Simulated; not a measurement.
# Run report: BaGd₂NiO₅, single-point calculation (part 1 of 2)

System: BaGd₂NiO₅ (disordered cell, 18 atoms in the cell).
Method: DFT, PBEsol, plane waves, PAW, spin-polarised.

The structure derives from an entry of the Crystallography Open Database. Figures and captions count atoms from 1; the log counts them from 0 in places.

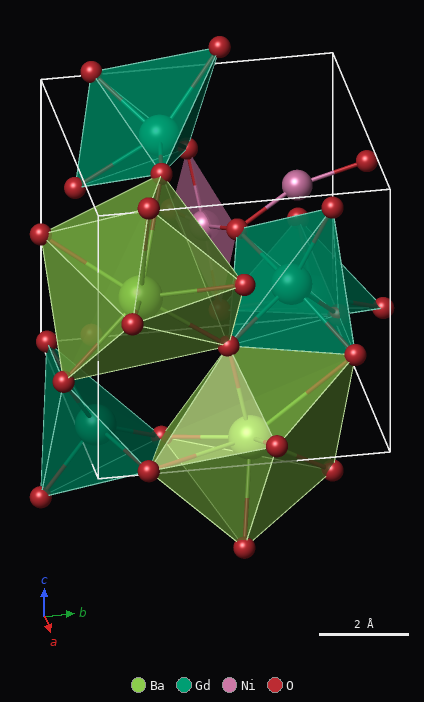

The structure as given in the input (polyhedral view of the cell of the calculation, seen at an oblique angle; polyhedra are completed across the faces of the cell). An atom can appear more than once, as a periodic image.

## The input
```yaml
crystal:
  lattice:
    - [6.7407412995, 0.0, 0.0]
    - [0.0, 6.7407412995, 0.0]
    - [0.0, 0.0, 6.7407412995]
  atoms:
    - { symbol: Ba, position: [0.828368133, 0.5553207247, 0.0117442933] }
    - { symbol: Ba, position: [0.8518067121, 0.1745751886, 0.5949200309] }
    - { symbol: Gd, position: [0.7313679723, 0.0438649206, 0.061807139], spin: 7.39 }
    - { symbol: Gd, position: [0.2005069953, 0.8957512841, 0.1893870145], spin: 7.4 }
    - { symbol: Gd, position: [0.6730939799, 0.7260819988, 0.4975755526], spin: 7.41 }
    - { symbol: Gd, position: [0.2678016016, 0.3540995838, 0.8899725509], spin: 7.41 }
    - { symbol: Ni, position: [0.1085473502, 0.5389738579, 0.4464555355], spin: -0.3 }
    - { symbol: Ni, position: [0.252150507, 0.8287845704, 0.644604202], spin: -1.14 }
    - { symbol: O, position: [1.0270085197, 0.495312131, 0.7013287138] }
    - { symbol: O, position: [0.5087341369, 0.9207475283, 0.2747802696] }
    - { symbol: O, position: [0.2300855213, 0.0718568907, 0.6999158149], spin: -0.32 }
    - { symbol: O, position: [0.9061594976, 0.8995647023, 0.3307194713] }
    - { symbol: O, position: [0.1899321039, 0.5752600446, 0.1638248395] }
    - { symbol: O, position: [0.5881904255, 0.2977744825, 0.9158451456] }
    - { symbol: O, position: [0.0431979924, 0.1644520664, 1.0344950083] }
    - { symbol: O, position: [0.7216739833, 0.8575516793, 0.7999191675] }
    - { symbol: O, position: [0.3563427979, 0.6029252443, 0.5532508255], spin: -0.14 }
    - { symbol: O, position: [0.845021541, 0.4764615683, 0.3765265795] }
basis:
  ecutwfc: 420
  precision: f64
kpoints:
  mp_grid: { grid: [2, 2, 2] }
hamiltonian:
  xc: pbesol
scf:
  occupations: { method: gaussian, width: 0.05 }
  lower_state_search: "off"
  eigensolver: { kind: davidson }
output:
  forces: true
  eigenvalues: true
  stress: true
magnetization:
  spin_polarized: true
```

Launched with:
```bash
dft run input.yaml --threads 8 --pin off --max-ram 14336MiB --backend cpu --events-out ev --progress --plain --runs-dir out
```

## Output
```
Engine: dft, aarch64-unknown-linux-gnu
Pseudopotentials: kind: paw
Pseudopotential: Ba, paw, valence charge 10, recommended cutoff 420 eV (normal), Ba.paw
Pseudopotential: Gd, paw, valence charge 18, recommended cutoff 420 eV (normal), Gd.paw
Pseudopotential: Ni, paw, valence charge 18, recommended cutoff 420 eV (normal), Ni.paw
Pseudopotential: O, paw, valence charge 6, recommended cutoff 420 eV (normal), O.paw
Functional definition: PBEsol
  exchange = pbesol_x
  correlation = pbesol_c
Crystal: 18 atoms, lattice volume = 306.283 Å³
Basis set: ecut = 420 eV, 6031 PW (Γ), exchange–correlation on 96×96×96 points (8 copies of the dense FFT grid, shifted against one another)
Bands: 132, of which v1, the nominal top of the filled ones, is band 94 counted from 1 (93 counted from 0)
Symmetry: 1 space group operations
Space group: P1 (ITA 1), of the structure as read, at distance tolerance 6.7e-5 Å
Magnetic group: BNS 1.1 (UNI 1), of the structure as read, at distance tolerance 6.7e-5 Å
k-points: 8
Non-local potential: Ba, projectors of the file, l = 0: 3, l = 1: 2, l = 2: 2, l = 3: 2
Non-local potential: Gd, projectors of the file, l = 0: 3, l = 1: 2, l = 2: 2, l = 3: 3
Non-local potential: Ni, projectors of the file, l = 0: 3, l = 1: 2, l = 2: 3, l = 3: 1
Non-local potential: O, projectors of the file, l = 0: 2, l = 1: 2, l = 2: 1
PAW form: soft (Blöchl's): semilocal exchange-correlation on the pseudo side does not see the compensation charge
PAW frozen core: Ba, regenerated for the run's functional, and the local potential with it (the file was generated under x = pbe(κ = 0.804, μ = 0.2195149727645171), c = pbe(β = 0.06672455060314922))
PAW frozen core: Gd, regenerated for the run's functional, and the local potential with it (the file was generated under x = pbe(κ = 0.804, μ = 0.2195149727645171), c = pbe(β = 0.06672455060314922))
PAW frozen core: Ni, regenerated for the run's functional, and the local potential with it (the file was generated under x = pbe(κ = 0.804, μ = 0.2195149727645171), c = pbe(β = 0.06672455060314922))
PAW frozen core: O, regenerated for the run's functional, and the local potential with it (the file was generated under x = pbe(κ = 0.804, μ = 0.2195149727645171), c = pbe(β = 0.06672455060314922))
PAW one-centre angular grid: Ba, 194 points (default); XC on 64 Gauss nodes
PAW one-centre angular grid: Gd, 590 points (default); XC on 64 Gauss nodes
PAW one-centre angular grid: Ni, 590 points (default); XC on 64 Gauss nodes
PAW one-centre angular grid: O, 110 points (default); XC on 64 Gauss nodes
Initial density: superposition of atomic densities (chi_scale 0.1, normalization cell, long waves kept (reshape's long-wave potential 0.10 eV rms))
Starting moments: Σ|m| = 31.51 μB on 8 of 18 sites
Initial wavefunctions: pseudopotential atomic-orbital guess
Functional: x = pbesol(κ = 0.804, μ = 0.12345679012345678), c = pbesol(β = 0.046)
SCF iter   1: F=—  HF=-65888.315372 eV  |F-HF|=—  |Δ(HF+E_count)|=         —  Δρ=3.75e-1 (↑2.14e-1 ↓3.75e-1)  dr2=1.35e3  dr2_m=5.66e1  M=13.303 μB ∫|m|=15.437 μB  β_m=0.02  ethr=1.00e-1  ⟨swp⟩=6.9  Hψ=6280  notcnv=0
Mixer restart at iter 1: flushing history
preconditioner: auto → Kerker (q_TF=auto, 2.515 Å⁻¹)  [metal: Δε(μ)=0.002 eV  Ē_g=11.430 eV  σ=0.050 eV  W_gap=0.02  n_scr=80 (ndim 8)  ℏωp=27.2 eV  f_vac=0.029  D(μ)=41.69/eV (n_scr^D=618)]
spin=Collinear: Kerker preconditioning applied to the charge; magnetization (m = ρ↑ − ρ↓) channel mixes plain (no charge-response kernel on spin).
SCF iter   2: F=—  HF=-65871.987811 eV  |F-HF|=—  |Δ(HF+E_count)|=    1.63e1  Δρ=2.04e-1 (↑1.68e-1 ↓2.04e-1)  dr2=2.71e2  dr2_m=5.23e1  M=22.717 μB ∫|m|=24.396 μB  β_m=0.04  ethr=1.00e-1  ⟨swp⟩=2.0  Hψ=4224  notcnv=0
Mixer restart at iter 2: flushing history
SCF iter   3: F=—  HF=-65869.520477 eV  |F-HF|=—  |Δ(HF+E_count)|=    2.47e0  Δρ=1.57e-1 (↑1.57e-1 ↓1.40e-1)  dr2=8.37e1  dr2_m=5.02e1  M=25.342 μB ∫|m|=27.078 μB  β_m=0.05  ethr=1.00e-1  ⟨swp⟩=2.0  Hψ=4224  notcnv=0
Mixer restart at iter 3: flushing history
SCF iter   4: F=—  HF=-65868.903356 eV  |F-HF|=—  |Δ(HF+E_count)|=   6.17e-1  Δρ=1.54e-1 (↑1.47e-1 ↓1.54e-1)  dr2=2.65e1  dr2_m=5.79e1  M=26.002 μB ∫|m|=29.654 μB  β_m=0.05  ethr=4.45e-2  ⟨swp⟩=2.0  Hψ=4224  notcnv=0
Mixer restart at iter 4: flushing history
SCF iter   5: F=—  HF=-65869.019870 eV  |F-HF|=—  |Δ(HF+E_count)|=   1.17e-1  Δρ=1.49e-1 (↑1.38e-1 ↓1.49e-1)  dr2=1.96e1  dr2_m=5.36e1  M=26.002 μB ∫|m|=29.941 μB  β_m=0.09  ethr=1.41e-2  ⟨swp⟩=2.0  Hψ=4224  notcnv=0
Mixer restart at iter 5: flushing history
SCF iter   6: F=—  HF=-65869.553415 eV  |F-HF|=—  |Δ(HF+E_count)|=   5.34e-1  Δρ=1.37e-1 (↑1.25e-1 ↓1.37e-1)  dr2=1.43e1  dr2_m=4.55e1  M=26.000 μB ∫|m|=30.057 μB  β_m=0.16  ethr=1.04e-2  ⟨swp⟩=2.4  Hψ=4231  notcnv=0
Mixer restart at iter 6: flushing history
SCF iter   7: F=—  HF=-65870.782349 eV  |F-HF|=—  |Δ(HF+E_count)|=    1.23e0  Δρ=1.17e-1 (↑1.06e-1 ↓1.17e-1)  dr2=1.03e1  dr2_m=3.32e1  M=26.000 μB ∫|m|=30.113 μB  β_m=0.25  ethr=7.60e-3  ⟨swp⟩=2.6  Hψ=4237  notcnv=0  defer=7
Mixer restart at iter 7: flushing history
SCF iter   8: F=—  HF=-65872.380095 eV  |F-HF|=—  |Δ(HF+E_count)|=    1.60e0  Δρ=9.19e-2 (↑8.16e-2 ↓9.19e-2)  dr2=7.30e0  dr2_m=2.02e1  M=26.000 μB ∫|m|=30.215 μB  β_m=1.00  ethr=5.47e-3  ⟨swp⟩=4.6  Hψ=4312  notcnv=0  defer=19
SCF iter   9: F=—  HF=-65869.272252 eV  |F-HF|=—  |Δ(HF+E_count)|=    3.11e0  Δρ=1.15e-2 (↑1.15e-2 ↓1.11e-2)  dr2=2.58e0  dr2_m=2.23e-1  M=26.000 μB ∫|m|=30.095 μB  β_m=0.30  ethr=3.88e-3  ⟨swp⟩=7.2  Hψ=5715  notcnv=0  defer=12
SCF iter  10: F=—  HF=-65871.702807 eV  |F-HF|=—  |Δ(HF+E_count)|=    2.43e0  Δρ=1.39e-2 (↑1.39e-2 ↓1.29e-2)  dr2=1.05e0  dr2_m=2.53e-1  M=26.000 μB ∫|m|=30.206 μB  β_m=0.30  ethr=1.37e-3  ⟨swp⟩=7.4  Hψ=5346  notcnv=0  defer=10
SCF iter  11: F=—  HF=-65872.901536 eV  |F-HF|=—  |Δ(HF+E_count)|=    1.20e0  Δρ=1.13e-2 (↑1.13e-2 ↓9.43e-3)  dr2=9.04e-1  dr2_m=1.37e-1  M=26.000 μB ∫|m|=30.234 μB  β_m=0.30  ethr=5.57e-4  ⟨swp⟩=3.2  Hψ=4322  notcnv=0  defer=4
SCF iter  12: F=—  HF=-65873.450301 eV  |F-HF|=—  |Δ(HF+E_count)|=   5.49e-1  Δρ=8.74e-3 (↑8.74e-3 ↓5.86e-3)  dr2=4.65e-1  dr2_m=6.55e-2  M=26.000 μB ∫|m|=30.203 μB  β_m=0.30  ethr=4.81e-4  ⟨swp⟩=6.5  Hψ=4823  notcnv=0  defer=13
Mixer restart at iter 12: flushing history
spin-set hold released at iteration 12 (site moments contracting): the magnetisation degrees of freedom join the quasi-Newton model from the next iteration; the mixer history was flushed
SCF iter  13: F=—  HF=-65873.761544 eV  |F-HF|=—  |Δ(HF+E_count)|=   3.11e-1  Δρ=8.59e-3 (↑8.59e-3 ↓4.78e-3)  dr2=5.24e-1  dr2_m=4.53e-2  M=26.000 μB ∫|m|=30.206 μB  β_m=0.56  ethr=2.47e-4  ⟨swp⟩=3.2  Hψ=4338  notcnv=0  defer=4
SCF iter  14: F=—  HF=-65874.196938 eV  |F-HF|=—  |Δ(HF+E_count)|=   4.35e-1  Δρ=3.90e-2 (↑3.90e-2 ↓8.57e-3)  dr2=5.84e0  dr2_m=6.91e-1  M=26.000 μB ∫|m|=30.151 μB  β_m=0.32  ethr=2.47e-4  ⟨swp⟩=4.4  Hψ=4848  notcnv=0  defer=7  recentre
SCF iter  15: F=—  HF=-65874.018591 eV  |F-HF|=—  |Δ(HF+E_count)|=   1.78e-1  Δρ=5.95e-3 (↑5.95e-3 ↓2.42e-3)  dr2=2.63e-1  dr2_m=1.96e-2  M=26.000 μB ∫|m|=30.201 μB  β_m=0.37  ethr=2.47e-4  ⟨swp⟩=4.1  Hψ=4700  notcnv=0  defer=2
SCF iter  16: F=—  HF=-65874.053067 eV  |F-HF|=—  |Δ(HF+E_count)|=   3.45e-2  Δρ=3.85e-3 (↑3.85e-3 ↓1.27e-3)  dr2=1.48e-1  dr2_m=8.33e-3  M=26.000 μB ∫|m|=30.182 μB  β_m=0.55  ethr=1.40e-4  ⟨swp⟩=4.0  Hψ=4290  notcnv=0  defer=6
SCF iter  17: F=—  HF=-65874.049964 eV  |F-HF|=—  |Δ(HF+E_count)|=   3.10e-3  Δρ=3.00e-3 (↑3.00e-3 ↓1.04e-3)  dr2=9.84e-2  dr2_m=4.44e-3  M=26.000 μB ∫|m|=30.180 μB  β_m=0.78  ethr=7.85e-5  ⟨swp⟩=5.1  Hψ=4204  notcnv=0  defer=32
SCF iter  18: F=—  HF=-65874.051264 eV  |F-HF|=—  |Δ(HF+E_count)|=   1.30e-3  Δρ=4.27e-3 (↑4.27e-3 ↓1.20e-3)  dr2=7.76e-2  dr2_m=9.51e-3  M=26.000 μB ∫|m|=30.163 μB  β_m=0.66  ethr=5.23e-5  ⟨swp⟩=7.1  Hψ=5285  notcnv=0  defer=14
SCF iter  19: F=—  HF=-65874.051895 eV  |F-HF|=—  |Δ(HF+E_count)|=   6.31e-4  Δρ=5.41e-3 (↑5.41e-3 ↓6.21e-4)  dr2=1.02e-1  dr2_m=1.72e-2  M=26.000 μB ∫|m|=30.163 μB  β_m=0.83  ethr=4.13e-5  ⟨swp⟩=3.5  Hψ=4158  notcnv=0  defer=9
SCF iter  20: F=—  HF=-65874.050263 eV  |F-HF|=—  |Δ(HF+E_count)|=   1.63e-3  Δρ=3.16e-3 (↑3.16e-3 ↓4.95e-4)  dr2=3.94e-2  dr2_m=5.41e-3  M=26.000 μB ∫|m|=30.168 μB  β_m=0.71  ethr=4.13e-5  ⟨swp⟩=3.8  Hψ=4163  notcnv=0  defer=6
iter 21 solved again at ethr=1.51e-6 eV; its pass at ethr=2.10e-5 eV (dr2=2.84e-3 eV) is discarded
SCF iter  21: F=—  HF=-65874.048564 eV  |F-HF|=—  |Δ(HF+E_count)|=   1.70e-3  Δρ=7.65e-4 (↑7.65e-4 ↓1.24e-4)  dr2=2.64e-3  dr2_m=4.42e-4  M=26.000 μB ∫|m|=30.174 μB  β_m=0.74  ethr=1.51e-6  ⟨swp⟩=3.3  Hψ=7682  notcnv=0  defer=6
SCF iter  22: F=—  HF=-65874.048487 eV  |F-HF|=—  |Δ(HF+E_count)|=   7.72e-5  Δρ=2.05e-4 (↑2.05e-4 ↓1.72e-4)  dr2=4.57e-4  dr2_m=1.31e-5  M=26.000 μB ∫|m|=30.173 μB  β_m=0.87  ethr=1.40e-6  ⟨swp⟩=3.2  Hψ=3684  notcnv=0  defer=5
SCF iter  23: F=—  HF=-65874.048820 eV  |F-HF|=—  |Δ(HF+E_count)|=   3.33e-4  Δρ=9.62e-4 (↑9.62e-4 ↓3.75e-4)  dr2=4.57e-3  dr2_m=3.10e-4  M=26.000 μB ∫|m|=30.172 μB  β_m=0.58  ethr=2.43e-7  ⟨swp⟩=4.2  Hψ=4650  notcnv=0  defer=3  recentre
SCF iter  24: F=—  HF=-65874.048543 eV  |F-HF|=—  |Δ(HF+E_count)|=   2.77e-4  Δρ=1.23e-4 (↑1.23e-4 ↓9.40e-5)  dr2=2.02e-4  dr2_m=2.83e-6  M=26.000 μB ∫|m|=30.172 μB  β_m=0.63  ethr=2.43e-7  ⟨swp⟩=4.2  Hψ=4268  notcnv=0  defer=3
SCF iter  25: F=—  HF=-65874.048558 eV  |F-HF|=—  |Δ(HF+E_count)|=   1.51e-5  Δρ=3.93e-5 (↑3.93e-5 ↓3.50e-5)  dr2=4.64e-5  dr2_m=1.83e-7  M=26.000 μB ∫|m|=30.172 μB  β_m=0.65  ethr=1.08e-7  ⟨swp⟩=3.2  Hψ=3758  notcnv=0  defer=3
SCF iter  26: F=—  HF=-65874.048637 eV  |F-HF|=—  |Δ(HF+E_count)|=   7.91e-5  Δρ=1.26e-4 (↑1.26e-4 ↓4.42e-5)  dr2=8.15e-5  dr2_m=5.41e-6  M=26.000 μB ∫|m|=30.171 μB  β_m=0.65  ethr=2.47e-8  ⟨swp⟩=3.9  Hψ=4131  notcnv=0  defer=2
SCF iter  27: F=—  HF=-65874.048637 eV  |F-HF|=—  |Δ(HF+E_count)|=   4.96e-7  Δρ=5.97e-5 (↑5.97e-5 ↓1.62e-5)  dr2=1.40e-5  dr2_m=1.81e-6  M=26.000 μB ∫|m|=30.172 μB  β_m=0.60  ethr=2.47e-8  ⟨swp⟩=3.1  Hψ=3801  notcnv=0  defer=2
SCF iter  28: F=—  HF=-65874.048637 eV  |F-HF|=—  |Δ(HF+E_count)|=   1.40e-7  Δρ=3.73e-5 (↑3.73e-5 ↓1.31e-5)  dr2=7.28e-6  dr2_m=5.06e-7  M=26.000 μB ∫|m|=30.172 μB  β_m=0.66  ethr=7.42e-9  ⟨swp⟩=3.4  Hψ=3701  notcnv=0  defer=2
SCF iter  29: F=—  HF=-65874.048637 eV  |F-HF|=—  |Δ(HF+E_count)|=   6.77e-8  Δρ=1.44e-5 (↑1.44e-5 ↓6.13e-6)  dr2=1.54e-6  dr2_m=6.70e-8  M=26.000 μB ∫|m|=30.172 μB  β_m=0.61  ethr=3.87e-9  ⟨swp⟩=2.6  Hψ=3629  notcnv=0  defer=2
SCF iter  30: F=—  HF=-65874.048637 eV  |F-HF|=—  |Δ(HF+E_count)|=   7.39e-8  Δρ=4.30e-6 (↑4.30e-6 ↓3.61e-6)  dr2=2.82e-7  dr2_m=4.78e-9  M=26.000 μB ∫|m|=30.172 μB  β_m=0.67  ethr=8.21e-10  ⟨swp⟩=3.9  Hψ=4060  notcnv=0  defer=1
SCF iter  31: F=—  HF=-65874.048637 eV  |F-HF|=—  |Δ(HF+E_count)|=   6.70e-8  Δρ=4.69e-6 (↑4.69e-6 ↓1.56e-6)  dr2=1.13e-7  dr2_m=1.33e-8  M=26.000 μB ∫|m|=30.172 μB  β_m=0.84  ethr=1.50e-10  ⟨swp⟩=4.2  Hψ=4475  notcnv=0  defer=1
SCF iter  32: F=—  HF=-65874.048637 eV  |F-HF|=—  |Δ(HF+E_count)|=   2.91e-8  Δρ=5.35e-6 (↑5.35e-6 ↓2.32e-6)  dr2=1.46e-7  dr2_m=8.92e-9  M=26.000 μB ∫|m|=30.172 μB  β_m=0.68  ethr=6.03e-11  ⟨swp⟩=3.5  Hψ=4186  notcnv=0  defer=1
SCF iter  33: F=-65874.048637 eV  HF=-65874.048637 eV  |F-HF|=1.98e-8  |Δ(HF+E_count)|=   4.44e-9  Δρ=2.34e-6 (↑2.34e-6 ↓9.81e-7)  dr2=2.94e-8  dr2_m=1.77e-9  M=26.000 μB ∫|m|=30.172 μB  ethr=6.03e-11  ⟨swp⟩=2.1  Hψ=3618  notcnv=0  defer=1
SCF 1 converged in 33 iterations: F = -65874.048637 eV  dr2 = 2.94e-8
  Residual-converged pass: ⟨swp⟩=3.0  Hψ=4551  notcnv=0  max |occ|·‖R‖ = 6.5e-6 eV (tolerance 6.7e-6 eV)  dr2=2.82e-8  dr2_m=1.69e-9  dr2_onsite=5.26e-9  max |Δocc| = 1.6e-15
  greatest PAW one-centre occupation: 1.001 electrons in one spin orbital (limit 2), on the Ni atom at site 7 (counted from 0), in its partial waves of l = 1
```

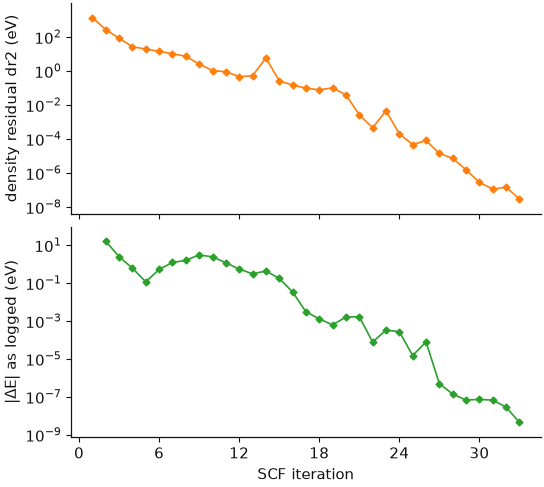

Convergence of the self-consistent field: density residual dr2 and size of the energy change against the SCF iteration. The residual falls unevenly and jumps up by a factor of two or more 2 times on the way down.

```
SCF converged after 33 iterations
Magnetization: 26.0000 μB (107.0000 up, 81.0000 down)
Absolute magnetization: 30.1752 μB (∫|ρ↑−ρ↓|, with the PAW one-centre terms)
Spin contamination: 2.0053 ħ² per cell (⟨S²⟩ above its minimum at these occupations)
Per-site moments (μB) at R_I (Å): [(0.004336394201778784, 1.0148535137670696), (0.001111224524950737, 1.0362080704018042), (6.716966469907972, 0.8940769228711062), (6.717256574140711, 0.892037620394654), (6.733998337437901, 0.9075109609489742), (6.734485811692697, 0.9073772264468626), (-0.2447316249589825, 0.7539115106937087), (-1.070256586082776, 0.6958636876722684), (-0.013262688995148481, 0.7539115106937087), (-0.003905589081919429, 0.892037620394654), (-0.2842768458966984, 0.6958636876722684), (0.011291977295425302, 0.9079690016806974), (-0.002450718463066781, 0.8240034139788341), (-0.00883296111091466, 0.9064559793000897), (-0.0305386927181463, 0.910816463807515), (-0.011965461412627191, 0.8940769228711062), (-0.13473850478124041, 0.736789089045686), (-0.008931050720940496, 0.7777791467688648)]
Free energy (F): -65874.048637 eV
```

Time and hardware: the run behind this (18 atoms in its input) needed 28 s of wall time on 8 threads of Arm Neoverse V1, with a peak memory of 1.8 GiB. The host was shared with other jobs. The program was a development build.
